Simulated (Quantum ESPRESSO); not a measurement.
# Atomic motion in the optical modes of BP

BP, hexagonal, space group P6₃mc (No. 186), a = 3.186 Å and c = 5.287 Å. The arrows show how the atoms move in two of the vibrations at the zone centre; half a period later all arrows turn round. Modes computed with vdW-DF-cx in Quantum ESPRESSO, at the computed lattice constants.

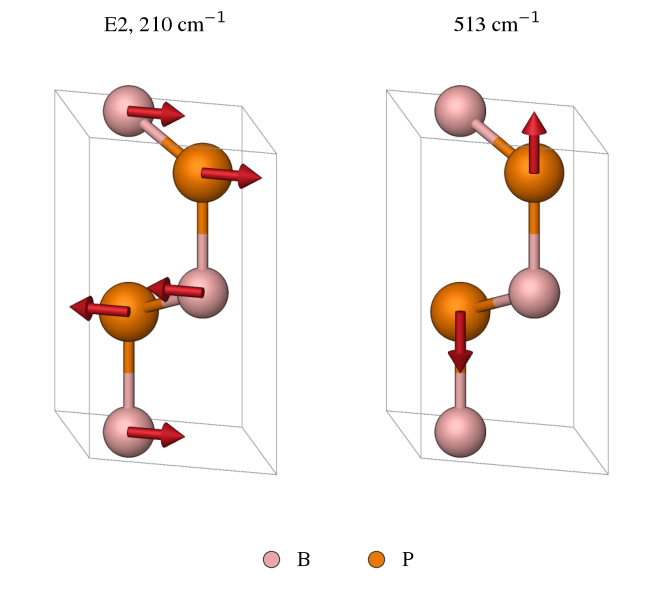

- The E2 mode at 210 cm⁻¹ is twofold, so the motion can also point elsewhere; in it P has 76 % of the kinetic energy. It absorbs no infrared light.
- The mode at 513 cm⁻¹: P has 100 % of the kinetic energy. It absorbs no infrared light.

BP normally takes another structure (F4̄3m).

Measured cost of this study's runs, whether or not they are used above (vdW-DF-cx, BP, 4 atoms, k-mesh 9×9×6, cutoff 40 Ry), on shared hosts:

| program | run | hardware | wall time |
| --- | --- | --- | --- |
| Quantum ESPRESSO's pw.x | SCF | 8 MPI ranks of Arm Neoverse V2 | 12 s |
| Quantum ESPRESSO's ph.x | phonons by linear response | 8 MPI ranks of Arm Neoverse V2 | 1.7 min |
| Quantum ESPRESSO's dynmat.x | zone-centre modes, IR and Raman | 1 thread of Arm Neoverse V2 | 0.47 s |

Each time is that of one step. Some steps read the files of earlier runs, which need not all be listed here.

[This study's Quantum ESPRESSO runs used version 7.5.]
